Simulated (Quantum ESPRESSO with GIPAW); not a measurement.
# SiO₂: ²⁹Si shift tensor and powder pattern

SiO₂, tetragonal, space group P4̄m2 (No. 115). The magnetic shielding tensors come from a GIPAW calculation (PBEsol, Quantum ESPRESSO), after the atoms had been relaxed in the given cell. The plot shows what one of the Si sites, Si(2), would give in a powder that doesn't spin, from the shielding tensor alone; couplings to other nuclei are left out, and 0.48 ppm of broadening is added. No reference line is used, so all values count from the isotropic shift.

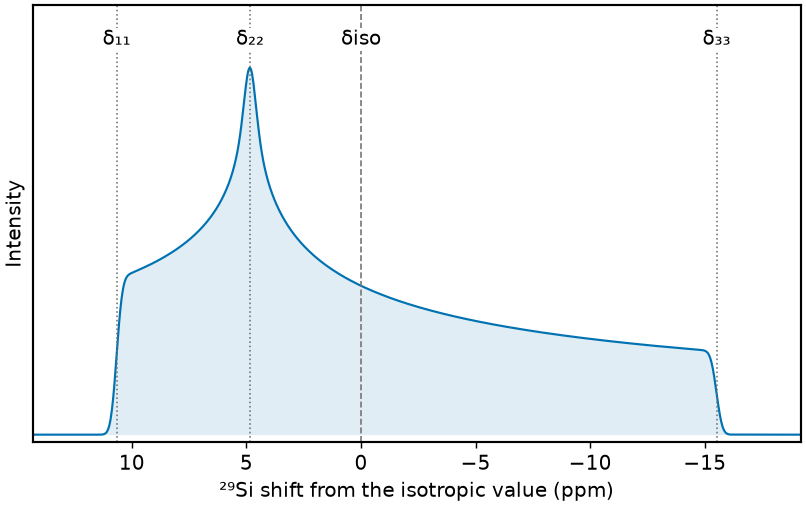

Si(2) has four O at 1.59 to 1.63 Å, all of them bridging. The pattern begins at δ₁₁ = 10.7 ppm, peaks at δ₂₂ = 4.8 ppm and ends at δ₃₃ = −15.5 ppm: the shifts with the field along each of the tensor's own axes. The span is 26.2 ppm. Fast spinning at the magic angle would gather all this into one line at zero, the mean of the three. This is not the usual form of SiO₂, which has the space group P3₁21.

Measured cost of this study's runs, whether or not they are used above (PBEsol, SiO2, 15 atoms, k-mesh 2×2×2, cutoff 55 Ry), all on 4 MPI ranks of Arm Neoverse V1, shared host:

| program | run | wall time |
| --- | --- | --- |
| Quantum ESPRESSO's pw.x | SCF | 67 s |
| Quantum ESPRESSO's gipaw.x | NMR shieldings | 2 min |

Each time is that of one step. Some steps read the files of earlier runs, which need not all be listed here.

[This study's Quantum ESPRESSO runs used a patched development version (8.0dev).]
